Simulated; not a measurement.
# SiH₄S (triplet): B2PLYP, PBE-QIDH, RPA-PBE over a scan of the distance Si1–H5 along a hydrogen transfer, cc-pVDZ

How well do these functionals follow the top wave-function level for SiH₄S (triplet) over a scan of the distance Si1–H5 along a hydrogen transfer?

Method: cc-pVDZ, all electrons in the functionals, frozen cores in the correlation of double hybrids and RPA; program: unnamed code, Gaussian basis.

The runs, in order: B2PLYP, PBE-QIDH, RPA-PBE, at 1.381 Å; 1.485 Å; 1.548 Å; 1.611 Å; 1.674 Å; 1.737 Å; 1.801 Å; 1.864 Å; 1.927 Å (not every functional at every point).

11 further runs of the same task are left out: 1 for a mislabelled method, 10 that didn't finish.

## (1) The system

The geometry derives from fragments relaxed apart (PBE0/def2-TZVP) and kept rigid, so it is no stationary point. A hydrogen atom is moved between rigid fragments.

6 atoms, charge 0, spin multiplicity 3.

Atoms are counted from 1 here; the program's logs count them from 0.

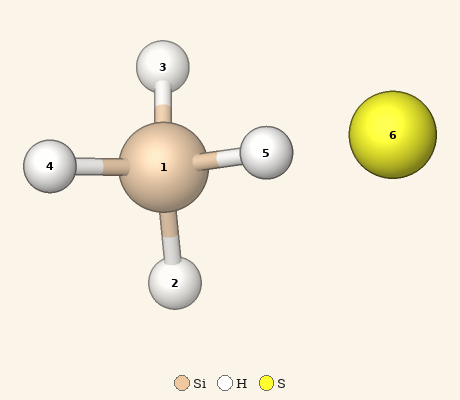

The structure; silicon light orange, hydrogen white, sulfur yellow; atoms are numbered from 1 in the order of the file.

No dispersion term is added.

The geometry shown and the zero of energy belong to the point 1.485 Å. The yardstick, UCCSDT(Q), and other wave-function levels (R restricted, U unrestricted, valence and pair active spaces) come from earlier runs.

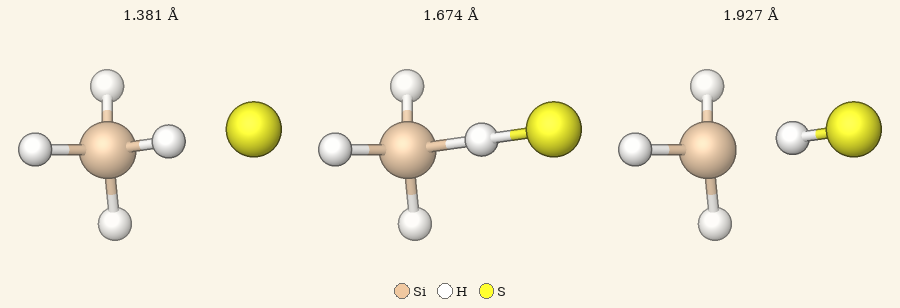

Three points of the scan; sticks are drawn by distance.

## (2) B2PLYP, 1.381 Å

Input file in.yaml:

```yaml
crystal:
  periodic: [false, false, false]
  atoms:
    - {symbol: Si, position_ang: [-1.650526, 0.000000, 0.000000]}
    - {symbol: H, position_ang: [-2.145398, 1.399708, 0.000000]}
    - {symbol: H, position_ang: [-2.145398, -0.699854, 1.212183]}
    - {symbol: H, position_ang: [-2.145398, -0.699854, -1.212182]}
    - {symbol: H, position_ang: [-0.269526, 0.000000, 0.000000]}
    - {symbol: S, position_ang: [1.656474, 0.000000, 0.000000]}
basis:
  gaussian: {orbitals: cc-pVDZ}
magnetization: {spin_polarized: true, initial_magnetization: 2}
hamiltonian: {xc: {name: B2PLYP}}
correlation: {electrons: outside_noble_gas}
```

Started as:

```sh
$ dft run in.yaml --threads 1 --pin off --events-out ev --progress --plain --max-ram 2393MiB
```

The log of the run, shortened:

```text
Functional definition: B2PLYP
  name "B2PLYP"
  cite "Grimme, J. Chem. Phys. 124, 034108 (2006) doi:10.1063/1.2148954"
  cite "Becke, Phys. Rev. A 38, 3098 (1988) doi:10.1103/PhysRevA.38.3098"
  cite "Lee, Yang & Parr, Phys. Rev. B 37, 785 (1988) doi:10.1103/PhysRevB.37.785"
[...]
549 factors; integrals over basis functions are off by at most 1.3e-3 eV
[...]
mean field -18765.60020508 eV, -689.6230877561 hartree, gradient 2.3e-10 eV, S^2 2.005537; 8 other end points of the search recorded, 0 dependent functions left out
10 core orbitals not correlated: weight in the atoms' cores, before any rotation towards them, 1.000 or more for the frozen orbitals, at most 0.000 for the correlated occupied ones
reference -18765.60035960 eV, -689.6230934344 hartree; 8, 6 occupied and 38, 40 virtual orbitals, 549 factors
second order -7.05715297 eV of doubles, -0.00000000 eV of singles
Total energy: -18767.50579090 eV, -689.6931167432 hartree
```

It took 26 s on 1 thread of Arm Neoverse V2, shared host.

From the report: ⟨S²⟩ of the determinant 2.006 (pure triplet: 2.00).

## (3) B2PLYP, 1.485 Å

Input file in.yaml:

```yaml
crystal:
  periodic: [false, false, false]
  atoms:
    - {symbol: Si, position_ang: [-1.652154, 0.000000, 0.000000]}
    - {symbol: H, position_ang: [-2.147025, 1.399708, 0.000000]}
    - {symbol: H, position_ang: [-2.147025, -0.699854, 1.212183]}
    - {symbol: H, position_ang: [-2.147025, -0.699854, -1.212182]}
    - {symbol: H, position_ang: [-0.167539, 0.000000, 0.000000]}
    - {symbol: S, position_ang: [1.654846, 0.000000, 0.000000]}
basis:
  gaussian: {orbitals: cc-pVDZ}
magnetization: {spin_polarized: true, initial_magnetization: 2}
hamiltonian: {xc: {name: B2PLYP}}
correlation: {electrons: outside_noble_gas}
```

Same command.

The log of the run, shortened:

```text
Functional definition: B2PLYP
  name "B2PLYP"
  cite "Grimme, J. Chem. Phys. 124, 034108 (2006) doi:10.1063/1.2148954"
  cite "Becke, Phys. Rev. A 38, 3098 (1988) doi:10.1103/PhysRevA.38.3098"
  cite "Lee, Yang & Parr, Phys. Rev. B 37, 785 (1988) doi:10.1103/PhysRevB.37.785"
[...]
551 factors; integrals over basis functions are off by at most 1.2e-3 eV
[...]
mean field -18765.69494476 eV, -689.6265693749 hartree, gradient 1.8e-10 eV, S^2 2.007396; 8 other end points of the search recorded, 0 dependent functions left out
10 core orbitals not correlated: weight in the atoms' cores, before any rotation towards them, 1.000 or more for the frozen orbitals, at most 0.000 for the correlated occupied ones
reference -18765.69509883 eV, -689.6265750371 hartree; 8, 6 occupied and 38, 40 virtual orbitals, 551 factors
second order -7.15156705 eV of doubles, -0.00000000 eV of singles
Total energy: -18767.62602194 eV, -689.6975351524 hartree
```

It took 26 s on 1 thread of Arm Neoverse V2, shared host.

From the report: ⟨S²⟩ of the determinant 2.007 (pure triplet: 2.00).

## (4) B2PLYP, 1.548 Å

Input file in.yaml:

```yaml
crystal:
  periodic: [false, false, false]
  atoms:
    - {symbol: Si, position_ang: [-1.653149, 0.000000, 0.000000]}
    - {symbol: H, position_ang: [-2.148021, 1.399708, 0.000000]}
    - {symbol: H, position_ang: [-2.148020, -0.699854, 1.212183]}
    - {symbol: H, position_ang: [-2.148021, -0.699854, -1.212182]}
    - {symbol: H, position_ang: [-0.105149, 0.000000, 0.000000]}
    - {symbol: S, position_ang: [1.653851, 0.000000, 0.000000]}
basis:
  gaussian: {orbitals: cc-pVDZ}
magnetization: {spin_polarized: true, initial_magnetization: 2}
hamiltonian: {xc: {name: B2PLYP}}
correlation: {electrons: outside_noble_gas}
```

Same command.

The log of the run, shortened:

```text
Functional definition: B2PLYP
  name "B2PLYP"
  cite "Grimme, J. Chem. Phys. 124, 034108 (2006) doi:10.1063/1.2148954"
  cite "Becke, Phys. Rev. A 38, 3098 (1988) doi:10.1103/PhysRevA.38.3098"
  cite "Lee, Yang & Parr, Phys. Rev. B 37, 785 (1988) doi:10.1103/PhysRevB.37.785"
[...]
551 factors; integrals over basis functions are off by at most 1.1e-3 eV
[...]
mean field -18765.66760341 eV, -689.6255645991 hartree, gradient 7.2e-6 eV, S^2 2.009252; 4 other end points of the search recorded, 0 dependent functions left out
10 core orbitals not correlated: weight in the atoms' cores, before any rotation towards them, 1.000 or more for the frozen orbitals, at most 0.000 for the correlated occupied ones
reference -18765.66775744 eV, -689.6255702596 hartree; 8, 6 occupied and 38, 40 virtual orbitals, 551 factors
second order -7.21710748 eV of doubles, -0.00000000 eV of singles
Total energy: -18767.61637646 eV, -689.6971806877 hartree
```

Run time: 8 s. Hardware: 1 thread of Arm Neoverse V2, shared host.

From the report: ⟨S²⟩ of the determinant 2.009 (pure triplet: 2.00).

From 1.485 Å: +0.2 kcal/mol.

## (5) B2PLYP, 1.611 Å

Input file in.yaml:

```yaml
crystal:
  periodic: [false, false, false]
  atoms:
    - {symbol: Si, position_ang: [-1.654138, 0.000000, 0.000000]}
    - {symbol: H, position_ang: [-2.149010, 1.399708, 0.000000]}
    - {symbol: H, position_ang: [-2.149010, -0.699854, 1.212183]}
    - {symbol: H, position_ang: [-2.149010, -0.699854, -1.212182]}
    - {symbol: H, position_ang: [-0.043138, 0.000000, 0.000000]}
    - {symbol: S, position_ang: [1.652862, 0.000000, 0.000000]}
basis:
  gaussian: {orbitals: cc-pVDZ}
magnetization: {spin_polarized: true, initial_magnetization: 2}
hamiltonian: {xc: {name: B2PLYP}}
correlation: {electrons: outside_noble_gas}
```

Same command.

The log of the run, shortened:

```text
Functional definition: B2PLYP
  name "B2PLYP"
  cite "Grimme, J. Chem. Phys. 124, 034108 (2006) doi:10.1063/1.2148954"
  cite "Becke, Phys. Rev. A 38, 3098 (1988) doi:10.1103/PhysRevA.38.3098"
  cite "Lee, Yang & Parr, Phys. Rev. B 37, 785 (1988) doi:10.1103/PhysRevB.37.785"
[...]
551 factors; integrals over basis functions are off by at most 1.0e-3 eV
[...]
mean field -18765.60828021 eV, -689.6233845116 hartree, gradient 2.9e-10 eV, S^2 2.011554; 8 other end points of the search recorded, 0 dependent functions left out
10 core orbitals not correlated: weight in the atoms' cores, before any rotation towards them, 1.000 or more for the frozen orbitals, at most 0.000 for the correlated occupied ones
reference -18765.60843406 eV, -689.6233901655 hartree; 8, 6 occupied and 38, 40 virtual orbitals, 551 factors
second order -7.28236706 eV of doubles, -0.00000000 eV of singles
Total energy: -18767.57467317 eV, -689.6956481199 hartree
```

Wall time 26 s (1 thread of Arm Neoverse V2, shared host).

From the report: ⟨S²⟩ of the determinant 2.012 (pure triplet: 2.00).

From 1.485 Å: +1.2 kcal/mol.

## (6) B2PLYP, 1.674 Å

Input file in.yaml:

```yaml
crystal:
  periodic: [false, false, false]
  atoms:
    - {symbol: Si, position_ang: [-1.655128, 0.000000, 0.000000]}
    - {symbol: H, position_ang: [-2.150000, 1.399708, 0.000000]}
    - {symbol: H, position_ang: [-2.149999, -0.699854, 1.212183]}
    - {symbol: H, position_ang: [-2.150000, -0.699854, -1.212182]}
    - {symbol: H, position_ang: [0.018872, 0.000000, 0.000000]}
    - {symbol: S, position_ang: [1.651872, 0.000000, 0.000000]}
basis:
  gaussian: {orbitals: cc-pVDZ}
magnetization: {spin_polarized: true, initial_magnetization: 2}
hamiltonian: {xc: {name: B2PLYP}}
correlation: {electrons: outside_noble_gas}
```

The command is unchanged.

The log of the run, shortened:

```text
Functional definition: B2PLYP
  name "B2PLYP"
  cite "Grimme, J. Chem. Phys. 124, 034108 (2006) doi:10.1063/1.2148954"
  cite "Becke, Phys. Rev. A 38, 3098 (1988) doi:10.1103/PhysRevA.38.3098"
  cite "Lee, Yang & Parr, Phys. Rev. B 37, 785 (1988) doi:10.1103/PhysRevB.37.785"
[...]
549 factors; integrals over basis functions are off by at most 1.8e-3 eV
[...]
mean field -18765.53975872 eV, -689.6208663933 hartree, gradient 4.3e-6 eV, S^2 2.013786; 4 other end points of the search recorded, 0 dependent functions left out
10 core orbitals not correlated: weight in the atoms' cores, before any rotation towards them, 1.000 or more for the frozen orbitals, at most 0.000 for the correlated occupied ones
reference -18765.53991282 eV, -689.6208720563 hartree; 8, 6 occupied and 38, 40 virtual orbitals, 549 factors
second order -7.33993948 eV of doubles, -0.00000000 eV of singles
Total energy: -18767.52169648 eV, -689.6937012625 hartree
```

Run time: 7.5 s. Hardware: 1 thread of Arm Neoverse V2, shared host.

From the report: ⟨S²⟩ of the determinant 2.014 (pure triplet: 2.00).

From 1.485 Å: +2.4 kcal/mol.

## (7) B2PLYP, 1.737 Å

Input file in.yaml:

```yaml
crystal:
  periodic: [false, false, false]
  atoms:
    - {symbol: Si, position_ang: [-1.656117, 0.000000, 0.000000]}
    - {symbol: H, position_ang: [-2.150989, 1.399708, 0.000000]}
    - {symbol: H, position_ang: [-2.150989, -0.699854, 1.212183]}
    - {symbol: H, position_ang: [-2.150989, -0.699854, -1.212182]}
    - {symbol: H, position_ang: [0.080883, 0.000000, 0.000000]}
    - {symbol: S, position_ang: [1.650883, 0.000000, 0.000000]}
basis:
  gaussian: {orbitals: cc-pVDZ}
magnetization: {spin_polarized: true, initial_magnetization: 2}
hamiltonian: {xc: {name: B2PLYP}}
correlation: {electrons: outside_noble_gas}
```

Same command.

The log of the run, shortened:

```text
Functional definition: B2PLYP
  name "B2PLYP"
  cite "Grimme, J. Chem. Phys. 124, 034108 (2006) doi:10.1063/1.2148954"
  cite "Becke, Phys. Rev. A 38, 3098 (1988) doi:10.1103/PhysRevA.38.3098"
  cite "Lee, Yang & Parr, Phys. Rev. B 37, 785 (1988) doi:10.1103/PhysRevB.37.785"
[...]
549 factors; integrals over basis functions are off by at most 1.6e-3 eV
[...]
mean field -18765.47946928 eV, -689.6186507972 hartree, gradient 1.5e-10 eV, S^2 2.015054; 4 other end points of the search recorded, 0 dependent functions left out
10 core orbitals not correlated: weight in the atoms' cores, before any rotation towards them, 1.000 or more for the frozen orbitals, at most 0.000 for the correlated occupied ones
reference -18765.47962359 eV, -689.6186564680 hartree; 8, 6 occupied and 38, 40 virtual orbitals, 549 factors
second order -7.38045148 eV of doubles, -0.00000000 eV of singles
Total energy: -18767.47234549 eV, -689.6918876470 hartree
```

Wall time 30 s (1 thread of Arm Neoverse V2, shared host).

From the report: ⟨S²⟩ of the determinant 2.015 (pure triplet: 2.00).

From 1.485 Å: +3.5 kcal/mol.

## (8) B2PLYP, 1.801 Å

Input file in.yaml:

```yaml
crystal:
  periodic: [false, false, false]
  atoms:
    - {symbol: Si, position_ang: [-1.657122, 0.000000, 0.000000]}
    - {symbol: H, position_ang: [-2.151994, 1.399708, 0.000000]}
    - {symbol: H, position_ang: [-2.151994, -0.699854, 1.212183]}
    - {symbol: H, position_ang: [-2.151994, -0.699854, -1.212182]}
    - {symbol: H, position_ang: [0.143878, 0.000000, 0.000000]}
    - {symbol: S, position_ang: [1.649878, 0.000000, 0.000000]}
basis:
  gaussian: {orbitals: cc-pVDZ}
magnetization: {spin_polarized: true, initial_magnetization: 2}
hamiltonian: {xc: {name: B2PLYP}}
correlation: {electrons: outside_noble_gas}
```

Launched as before.

The log of the run, shortened:

```text
Functional definition: B2PLYP
  name "B2PLYP"
  cite "Grimme, J. Chem. Phys. 124, 034108 (2006) doi:10.1063/1.2148954"
  cite "Becke, Phys. Rev. A 38, 3098 (1988) doi:10.1103/PhysRevA.38.3098"
  cite "Lee, Yang & Parr, Phys. Rev. B 37, 785 (1988) doi:10.1103/PhysRevB.37.785"
[...]
549 factors; integrals over basis functions are off by at most 1.3e-3 eV
[...]
mean field -18765.43464694 eV, -689.6170036067 hartree, gradient 1.3e-11 eV, S^2 2.014678; 4 other end points of the search recorded, 0 dependent functions left out
10 core orbitals not correlated: weight in the atoms' cores, before any rotation towards them, 1.000 or more for the frozen orbitals, at most 0.000 for the correlated occupied ones
reference -18765.43480173 eV, -689.6170092951 hartree; 8, 6 occupied and 38, 40 virtual orbitals, 549 factors
second order -7.39604605 eV of doubles, -0.00000000 eV of singles
Total energy: -18767.43173416 eV, -689.6903952084 hartree
```

It took 30 s on 1 thread of Arm Neoverse V2, shared host.

From the report: ⟨S²⟩ of the determinant 2.015 (pure triplet: 2.00).

From 1.485 Å: +4.5 kcal/mol.

## (9) B2PLYP, 1.864 Å

Input file in.yaml:

```yaml
crystal:
  periodic: [false, false, false]
  atoms:
    - {symbol: Si, position_ang: [-1.658112, 0.000000, 0.000000]}
    - {symbol: H, position_ang: [-2.152983, 1.399708, 0.000000]}
    - {symbol: H, position_ang: [-2.152983, -0.699854, 1.212183]}
    - {symbol: H, position_ang: [-2.152983, -0.699854, -1.212182]}
    - {symbol: H, position_ang: [0.205888, 0.000000, 0.000000]}
    - {symbol: S, position_ang: [1.648888, 0.000000, 0.000000]}
basis:
  gaussian: {orbitals: cc-pVDZ}
magnetization: {spin_polarized: true, initial_magnetization: 2}
hamiltonian: {xc: {name: B2PLYP}}
correlation: {electrons: outside_noble_gas}
```

Launched as before.

The log of the run, shortened:

```text
Functional definition: B2PLYP
  name "B2PLYP"
  cite "Grimme, J. Chem. Phys. 124, 034108 (2006) doi:10.1063/1.2148954"
  cite "Becke, Phys. Rev. A 38, 3098 (1988) doi:10.1103/PhysRevA.38.3098"
  cite "Lee, Yang & Parr, Phys. Rev. B 37, 785 (1988) doi:10.1103/PhysRevB.37.785"
[...]
549 factors; integrals over basis functions are off by at most 1.4e-3 eV
[...]
mean field -18765.40064592 eV, -689.6157540920 hartree, gradient 1.1e-11 eV, S^2 2.012929; 4 other end points of the search recorded, 0 dependent functions left out
10 core orbitals not correlated: weight in the atoms' cores, before any rotation towards them, 1.000 or more for the frozen orbitals, at most 0.000 for the correlated occupied ones
reference -18765.40080123 eV, -689.6157597998 hartree; 8, 6 occupied and 38, 40 virtual orbitals, 549 factors
second order -7.38365130 eV of doubles, -0.00000000 eV of singles
Total energy: -18767.39438708 eV, -689.6890227284 hartree
```

Run time: 28 s. Hardware: 1 thread of Arm Neoverse V2, shared host.

From the report: ⟨S²⟩ of the determinant 2.013 (pure triplet: 2.00).

From 1.485 Å: +5.3 kcal/mol.

(Part 1 of 3 ends here.)
